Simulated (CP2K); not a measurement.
System: AlCu, space group Pm-3m (No. 221).

The given structure:
```
Cu Al
1.0
     2.99751    0.00000    0.00000
     0.00000    2.99751    0.00000
     0.00000    0.00000    2.99751
Cu Al
1 1
Cartesian
  1.4988 1.4988 1.4988
  0.0000 0.0000 0.0000
```

Computed with CP2K 2026.2: DFT in Gaussian orbitals with a plane-wave density, no spin polarisation; energies at scaled volumes of the given cell, shape and fractions fixed, counted from the fit's minimum, third-order Birch-Murnaghan fit. Level: PBEsol.

k mesh 9×9×9; occupations Fermi–Dirac; smearing width 0.05 eV; potentials GTH PBE with UZH TZVP basis; density cutoff 6123 eV; program settings ngrids 5, basis sets Cu TZVP-MOLOPT-PBE-GTH-q11, basis sets Al TZVP-MOLOPT-PBE-GTH-q3, cutoff ry 450 Ry, rel cutoff ry 60 Ry.

Describe the result: the energy and pressure against volume. The volume takes the values 12.66, 12.93, 13.20, 13.47, 13.74, 14.01, 14.27 Å³/atom.

A third-order Birch–Murnaghan fit gives V0 = 13.13 Å³/atom, B0 = 125 GPa and B′ = 4.6. The energy is 6.94 meV/atom at volume 12.66 Å³/atom and 33.44 meV/atom at 14.27 Å³/atom; the lowest computed point is at volume 13.20 Å³/atom (0.15 meV/atom), in a single well. The pressure falls from 4.93 GPa at volume 12.66 Å³/atom to −8.62 GPa at 14.27 Å³/atom, and changes sign near 13.13 Å³/atom.

| volume (Å³/atom) | energy (meV/atom) | pressure (GPa) |
| --- | --- | --- |
| 12.66 | 6.94 | 4.93 |
| 12.93 | 1.20 | 1.97 |
| 13.20 | 0.15 | −0.67 |
| 13.47 | 3.28 | −3.02 |
| 13.74 | 10.14 | −5.10 |
| 14.01 | 20.31 | −6.97 |
| 14.27 | 33.44 | −8.62 |

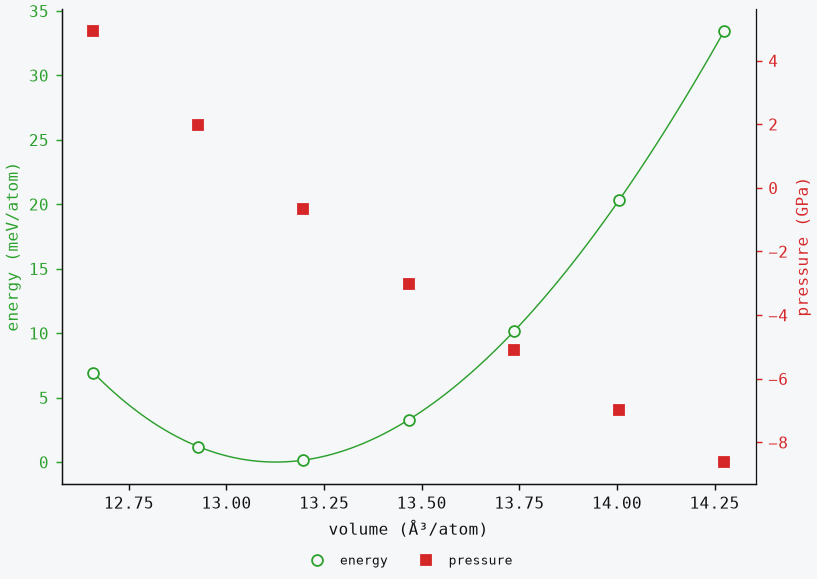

The PBEsol equation of state behind this (2 atoms in its input) took 12 min on one thread of Intel Xeon Platinum 8259CL (Skylake/Cascade Lake). The host was shared with other jobs, which can slow a run.
